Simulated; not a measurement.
# Direct or indirect: FeS2 (Pnnm)

```
Fe S
1.0
     4.44000    0.00000    0.00000
     0.00000    5.39000    0.00000
     0.00000    0.00000    3.37000
Fe S
2 4
Direct
  0.50000 0.50000 0.50000
  0.00000 0.00000 0.00000
  0.70300 0.12500 0.50000
  0.79700 0.62500 0.00000
  0.29700 0.87500 0.50000
  0.20300 0.37500 0.00000
```

Method: PBE, independent particles, without spin-orbit coupling, line width 0.1 eV (Gaussian). The band structure gives a fundamental gap of 0.84 eV. The spectrum of vertical transitions near the edge:

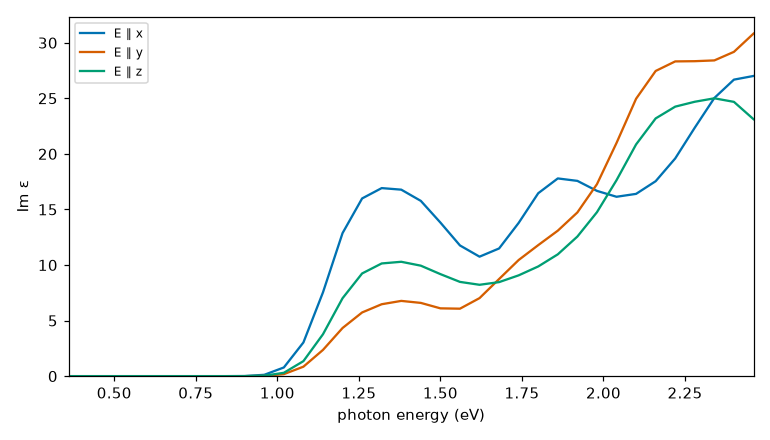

(1) Is the gap direct or indirect, and about where do vertical transitions set in?

Answers

(1) Indirect, by the band path, whose least direct gap is 1.20 eV. The curves fit this: they stay near zero above 0.84 eV and rise only from about 1.2 eV, though a forbidden direct transition would look alike. Lines are broadened by 0.1 eV, which spreads the edge, and phonons, which would give weak absorption from the fundamental gap up, are left out.

Wall times of the underlying runs (PBE, FeS2, 6 atoms, k-mesh 6×5×7, cutoff 420 eV), all on 4 threads of AMD EPYC (Zen 3), shared host:

| run | dense mesh | wall time |
| --- | --- | --- |
| SCF and bands | – | 11 s |
| SCF and optical response | 8×6×10 | 2.7 min |

[Logs are printed without paths, hosts, clocks, repeated set-up lines and the standing remarks that a program may print on its own settings, such as how far it seeks lower states.]
